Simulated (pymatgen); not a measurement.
# Powder pattern of AlCr₂

AlCr₂, tetragonal, space group I4/mmm (No. 139); a = 2.931 Å and c = 8.626 Å (computed by DFT). The X-ray powder pattern was calculated from the crystal structure from 2° to 14° for X-rays of 0.4138 Å (kinematic theory, neutral, spherical atoms, the atoms at rest). Lines under 1 % of the strongest are left out.

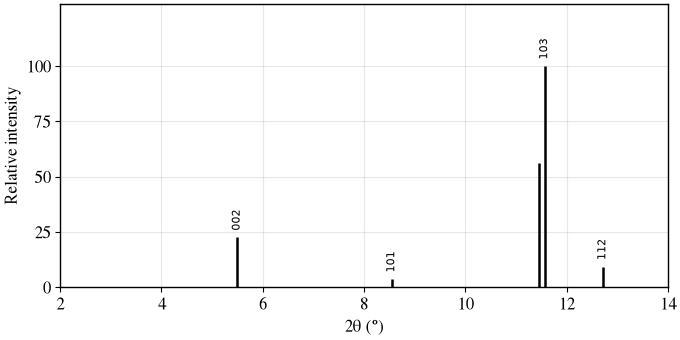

(103) dominates at 2θ = 11.57° (d = 2.053 Å). The next strongest, (110) at 11.46°, reaches 56 % of it. Three lines reach a fifth of the strongest: (002), (110) and (103). The first line, (002) at 5.50°, comes from the widest-spaced planes that reflect noticeably, 4.313 Å apart.

Measured cost: 1.3 s on 1 thread of Arm Neoverse V2, shared host (pymatgen, X-ray powder pattern, AlCr2).
